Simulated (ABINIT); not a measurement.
# LiF (P6_3mc): G0W0 in ABINIT against the wavefunction cutoff in GW, part 2 of 2

How does the gap of LiF (P6_3mc) converge in the wavefunction cutoff in GW?

ABINIT 10.8.3; LDA and many-body steps on it, plane waves. Known limits of the many-body steps: not at the basis limit; coarse k mesh.

So far. Step 2 (Screening, 3×3×2 mesh, 26 bands, screening to 106.1 eV): Local fields lower ε∞ by 3 %. On a Γ-centred mesh this coarse the value itself is usually too large, while a short band sum pulls it down. Step 5 (18 Ha): The gap on the mesh goes from 7.63 eV to 12.30 eV, a correction of +4.68 eV.

### Step 6. Screening, 3×3×2 mesh, 26 bands, screening to 106.1 eV

This step: RPA screening on LDA, plane waves, norm-conserving pseudopotentials.

Input file run.abi:

```
acell 3*1.0 Angstrom
rprim 
  3.060939817494 -0.000000000024 0.000000000000
  -1.530469908727 2.650851641417 0.000000000000
  0.000000000000 0.000000000000 4.807324570000
ntypat 2
znucl 3 9
natom 4
typat 1 1 2 2
xred 
  0.333333333333 0.666666666667 0.381154260000
  0.666666666667 0.333333333333 0.881154260000
  0.333333333333 0.666666666667 0.993843740000
  0.666666666667 0.333333333333 0.493843740000
pp_dirpath "pseudos"
pseudos "Li.upf, F.upf"
ecut 36
ngkpt 3 3 2
nshiftk 1
shiftk 0 0 0
kptopt 1
chksymbreak 0
istwfk *1
occopt 1
irdwfk 1
optdriver 3
nband 26
ecuteps 3.9
inclvkb 2
awtr 1
symchi 1
ecutwfn 27
indata_prefix "in"
outdata_prefix "out"
tmpdata_prefix "tmp"
```

Launch:

```sh
> OMP_NUM_THREADS=1 mpirun -n 4 abinit run.abi > log
```

What it wrote:

```text
.Version 10.8.3 of ABINIT. v10.8.2 released Aug 2026.

 Symmetries : space group P6_3 m c (#186); Bravais hP (primitive hexag.)
[... echo of the input left out ...]
== DATASET  1 ==================================================================
-   mpi_nproc: 4, omp_nthreads: 1 (-1 if OMP is not activated)

--- !DatasetInfo
iteration_state: {dtset: 1, }
dimensions: {natom: 4, nkpt: 6, mband: 26, nsppol: 1, nspinor: 1, nspden: 1, mpw: 1782, }
cutoff_energies: {ecut:  27.0, pawecutdg:  -1.0, }
[...]
--------------------------------------------------------------------------------
[... chi0 elements left out ...]
 For q-point:  0.000010 0.000020 0.000030
  dielectric constant =   1.8242
  dielectric constant without local fields =   1.8816

  Average fulfillment of the sum rule on Im[epsilon] for q-point    1 :     22.57  [%]
[... wings left out ...]
  q-point number  2        q = ( 0.333333, 0.000000, 0.000000) [r.l.u.]
--------------------------------------------------------------------------------
[... chi0 elements left out ...]
  Average fulfillment of the sum rule on Im[epsilon] for q-point    2 :     29.87  [%]

 [... 4 further q-points ...]
```

Elapsed: 2 s, on 4 MPI ranks of Arm Neoverse V2, shared host; peak memory 0.08 GiB; 7.8 s of CPU time.

Numbers from this step:

```yaml
eps_infinity_with_local_fields_on_this_mesh_along_the_program_s_q_direction: 1.824
the_same_without_local_fields: 1.882
plasma_frequency: 26.59 eV
plane_waves_in_the_screening_matrix: 99
```

### Step 7. 27 Ha

This step: G0W0 on LDA, plane waves, norm-conserving pseudopotentials.

Edit run.abi of step 6 so:

```diff
@@ -25,8 +25,15 @@
 irdwfk 1
-optdriver 3
+optdriver 4
 nband 26
+gwcalctyp 0
+ecutsigx 27
+symsigma 1
+nkptgw 1
+kptgw 
+  0.0000000000 0.0000000000 0.0000000000
+bdgw 
+  8 12
 ecuteps 3.9
-inclvkb 2
-awtr 1
-symchi 1
+irdscr 1
+ppmodel 1
 ecutwfn 27
```

What it wrote:

```text
.Version 10.8.3 of ABINIT. v10.8.2 released Aug 2026.

 Symmetries : space group P6_3 m c (#186); Bravais hP (primitive hexag.)
[... echo of the input left out ...]
== DATASET  1 ==================================================================
-   mpi_nproc: 4, omp_nthreads: 1 (-1 if OMP is not activated)

--- !DatasetInfo
iteration_state: {dtset: 1, }
dimensions: {natom: 4, nkpt: 6, mband: 26, nsppol: 1, nspinor: 1, nspden: 1, mpw: 1782, }
cutoff_energies: {ecut:  27.0, pawecutdg:  -1.0, }
[...]
10  -2.751 -22.529 -30.128   4.771   0.823  -0.215 -24.858  -2.329  -5.080
       11   4.878  -9.843  -4.914  -2.195   0.901  -0.110  -7.379   2.464   7.341
       12   9.090 -12.242  -6.687  -2.056   0.885  -0.130  -9.144   3.097  12.187

== END DATASET(S) ==============================================================
================================================================================

 -outvars: echo values of variables after computation  --------
           etotal      0.0000000000E+00
            nband          26
             nkpt           6
          spgroup         186
 [... the other variables as echoed above ...]

 Calculation completed.
```

Wall time 1.7 s (4 MPI ranks); peak memory 0.09 GiB; 6.5 s of CPU time.

This step gave:

```yaml
g0w0_gap_on_the_points_computed: 12.42 eV
starting_gap_on_the_mesh: 7.629 eV
k_of_the_valence_top: 0, 0, 0
k_of_the_conduction_bottom: 0, 0, 0
least_direct_g0w0_gap_on_the_computed_points: 12.42 eV
```

Against the run before, the gap moves by +0.117 eV.

### Step 8. Screening, 3×3×2 mesh, 26 bands, screening to 106.1 eV

This step: RPA screening on LDA, plane waves, norm-conserving pseudopotentials.

Edit run.abi of step 7 so:

```diff
@@ -25,16 +25,8 @@
 irdwfk 1
-optdriver 4
+optdriver 3
 nband 26
-gwcalctyp 0
-ecutsigx 27
-symsigma 1
-nkptgw 1
-kptgw 
-  0.0000000000 0.0000000000 0.0000000000
-bdgw 
-  8 12
 ecuteps 3.9
-irdscr 1
-ppmodel 1
-ecutwfn 27
+inclvkb 2
+awtr 1
+symchi 1
 indata_prefix "in"
```

What it wrote:

```text
.Version 10.8.3 of ABINIT. v10.8.2 released Aug 2026.

 Symmetries : space group P6_3 m c (#186); Bravais hP (primitive hexag.)
[... echo of the input left out ...]
== DATASET  1 ==================================================================
-   mpi_nproc: 4, omp_nthreads: 1 (-1 if OMP is not activated)

--- !DatasetInfo
iteration_state: {dtset: 1, }
dimensions: {natom: 4, nkpt: 6, mband: 26, nsppol: 1, nspinor: 1, nspden: 1, mpw: 2730, }
cutoff_energies: {ecut:  36.0, pawecutdg:  -1.0, }
[...]
--------------------------------------------------------------------------------
[... chi0 elements left out ...]
 For q-point:  0.000010 0.000020 0.000030
  dielectric constant =   1.8223
  dielectric constant without local fields =   1.8797

  Average fulfillment of the sum rule on Im[epsilon] for q-point    1 :     22.57  [%]
[... wings left out ...]
  q-point number  2        q = ( 0.333333, 0.000000, 0.000000) [r.l.u.]
--------------------------------------------------------------------------------
[... chi0 elements left out ...]
  Average fulfillment of the sum rule on Im[epsilon] for q-point    2 :     29.88  [%]

 [... 4 further q-points ...]
```

The job ended after 2.3 s (4 MPI ranks; peak memory 0.1 GiB).

This step gave:

| Property | Result |
| --- | --- |
| ε∞ with local fields, on this mesh, along the program's q direction | 1.822 |
| the same without local fields | 1.880 |
| plasma frequency | 26.59 eV |
| plane waves in the screening matrix | 99 |

### Step 9. 36 Ha

This step: G0W0 on LDA, plane waves, norm-conserving pseudopotentials.

Edit run.abi of step 8 so:

```diff
@@ -25,8 +25,15 @@
 irdwfk 1
-optdriver 3
+optdriver 4
 nband 26
+gwcalctyp 0
+ecutsigx 36
+symsigma 1
+nkptgw 1
+kptgw 
+  0.0000000000 0.0000000000 0.0000000000
+bdgw 
+  8 12
 ecuteps 3.9
-inclvkb 2
-awtr 1
-symchi 1
+irdscr 1
+ppmodel 1
 indata_prefix "in"
```

What it wrote:

```text
.Version 10.8.3 of ABINIT. v10.8.2 released Aug 2026.

 Symmetries : space group P6_3 m c (#186); Bravais hP (primitive hexag.)
[... echo of the input left out ...]
== DATASET  1 ==================================================================
-   mpi_nproc: 4, omp_nthreads: 1 (-1 if OMP is not activated)

--- !DatasetInfo
iteration_state: {dtset: 1, }
dimensions: {natom: 4, nkpt: 6, mband: 26, nsppol: 1, nspinor: 1, nspden: 1, mpw: 2730, }
cutoff_energies: {ecut:  36.0, pawecutdg:  -1.0, }
[...]
10  -2.751 -22.530 -30.170   4.775   0.823  -0.215 -24.888  -2.359  -5.110
       11   4.878  -9.847  -4.920  -2.193   0.901  -0.110  -7.385   2.463   7.341
       12   9.090 -12.247  -6.707  -2.054   0.885  -0.130  -9.161   3.085  12.175

== END DATASET(S) ==============================================================
================================================================================

 -outvars: echo values of variables after computation  --------
           etotal      0.0000000000E+00
            nband          26
             nkpt           6
          spgroup         186
 [... the other variables as echoed above ...]

 Calculation completed.
```

Run time: 1.8 s. Hardware: 4 MPI ranks; peak memory 0.09 GiB; 6.9 s of CPU time.

Numbers from this step:

| Item | Value |
| --- | --- |
| G0W0 gap on the points computed | 12.45 eV |
| starting gap on the mesh | 7.629 eV |
| k of the valence top | 0, 0, 0 |
| k of the conduction bottom | 0, 0, 0 |
| least direct G0W0 gap on the computed points | 12.45 eV |

Against the run before, the gap moves by +0.030 eV.

### Step 10. Side by side

Times are wall times on 4 MPI ranks of Arm Neoverse V2, shared host, good to a factor of about two. A run's time includes the screening step that it read.

```csv
run,mesh,bands,screening cutoff (eV),DFT gap (eV),gap on the mesh (eV),direct (eV),ε∞ used,time
10.8 Ha,3×3×2,26,106.1,7.629,12.094,12.094,1.90,3.3 s
18 Ha,3×3×2,26,106.1,7.629,12.304,12.304,1.84,3.5 s
27 Ha,3×3×2,26,106.1,7.629,12.421,12.421,1.82,3.8 s
36 Ha,3×3×2,26,106.1,7.629,12.451,12.451,1.82,4.1 s
```

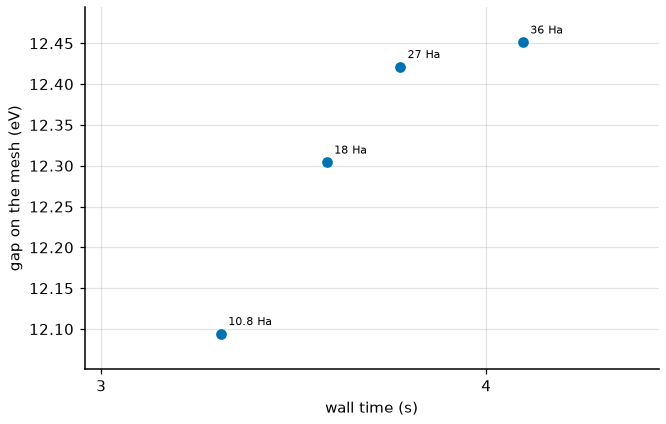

Result against wall time.

### Step 11. Results

| Quantity | Value |
| --- | --- |
| 10.8 Ha | 12.094 eV |
| 18 Ha | 12.304 eV |
| 27 Ha | 12.421 eV |
| 36 Ha | 12.451 eV |
| known limits | not at the basis limit; coarse k mesh |

The setting moved: wavefunction cutoff in GW. From 10.8 Ha to 36 Ha the gap moves by +0.36 eV. The last step still moves it by +0.030 eV. Bands and screening cutoff are coupled, so a series along one setting does not show full convergence. The exchange cutoff follows the wavefunction cutoff here. Bands and cutoff are finite, so the gap is not at the basis limit. The miss can reach some tenths of an eV and take either sign; the mesh is an error of its own. In the G0W0 runs levels were corrected at 1 k point alone, so a gap called «on the mesh» is the least over those, and an edge elsewhere would be missed. The 3×3×2 mesh is coarse for this cell, which bears on the long-range parts of exchange and screening.

[Paths, hosts, dates, memory and timing lines, banners, echoed tables and standing remarks are left out of the program output.]

[Logs are printed without paths, hosts, clocks, repeated set-up lines and the standing remarks that a program may print on its own settings, such as how far it seeks lower states.]

[Runs of the session that timed out or met a known fault of the program may be left out.]

[Hosts, paths, dates, database ids (printed as entryN), source tags and the programs' standing remarks are cut or masked in the printed files.]

[G0W0 gaps are taken among the corrected bands and points alone; a level outside them can change the order at an edge.]

[Where the unnamed code stands beside ABINIT at settings called matched, ABINIT's density can come from a denser mesh and the files from another edition; pairs whose starting gaps differed by over 0.03 eV were left out, so agreement reads better than it is.]
